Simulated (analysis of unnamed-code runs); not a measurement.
# Gap states of V_Pb–I_O in a monolayer of PbO

A pair of a Pb vacancy and I on an O site (V_Pb–I_O) in a single layer of PbO, cut from the Pca2₁ crystal, in a cell of 32 atoms before the defect (PBE). None of the levels drawn is filled.

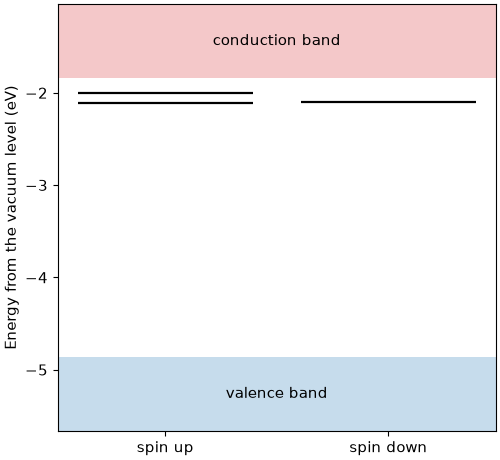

The host's gap runs from 4.86 to 1.84 eV below the vacuum, so it is 3.02 eV wide. Gaps by PBE fall short of measured ones as a rule, and spin–orbit coupling, left out here, shifts the band edges too. More than 0.15 eV from its edges the defect has no filled level, and three empty ones, 2.75 eV (spin up), 2.77 eV (spin down) and 2.86 eV (spin up) above the valence edge. With a total moment of 1 μB the two spins have different levels. Only a total moment of 1 μB was run, so a state with another moment may lie lower. Three more levels (three empty) lie closer to the band edges and are left out, since in such a cell they can't be told from the host's. The layer was cut from the bulk crystal; whether it can stand alone isn't tested. These are one-particle levels of the neutral defect at the zone centre; they show where charge could go, not at which Fermi level the charge changes.

Values given without a source come from calculations.

Wall times in the study that this comes from, which may hold more runs than are used here (cutoff 420 eV), all on 8 threads of Arm Neoverse V1, shared host:

| run | level | formula | atoms | charge | k-mesh | wall time |
| --- | --- | --- | --- | --- | --- | --- |
| cell relaxation | PBE | PbO | 8 | 0 | 6×6×1 | 86 s |
| SCF | PBE | PbO | 32 | 0 | 1×1×1 | 3.5 s |
| relaxation of atoms | PBE | PbO | 32 | 0 | 1×1×1 | 19 s |
| SCF and bands | PBE | PbO | 8 | 0 | 2×2×1 | 29 s |
| relaxation of atoms | PBE, spin-polarised | Pb15IO15 | 31 | 0 | 1×1×1 | 6 min |
| relaxation of atoms | PBE | Pb15IO15 | 31 | +1 | 1×1×1 | 2.1 min |
| relaxation of atoms | PBE | Pb15IO15 | 31 | -1 | 1×1×1 | 87 s |
| SCF | PBE, spin-polarised | Pb15IO15 | 31 | 0 | 1×1×1 | 65 s |
| SCF | PBE | Pb15IO15 | 31 | +1 | 1×1×1 | 20 s |
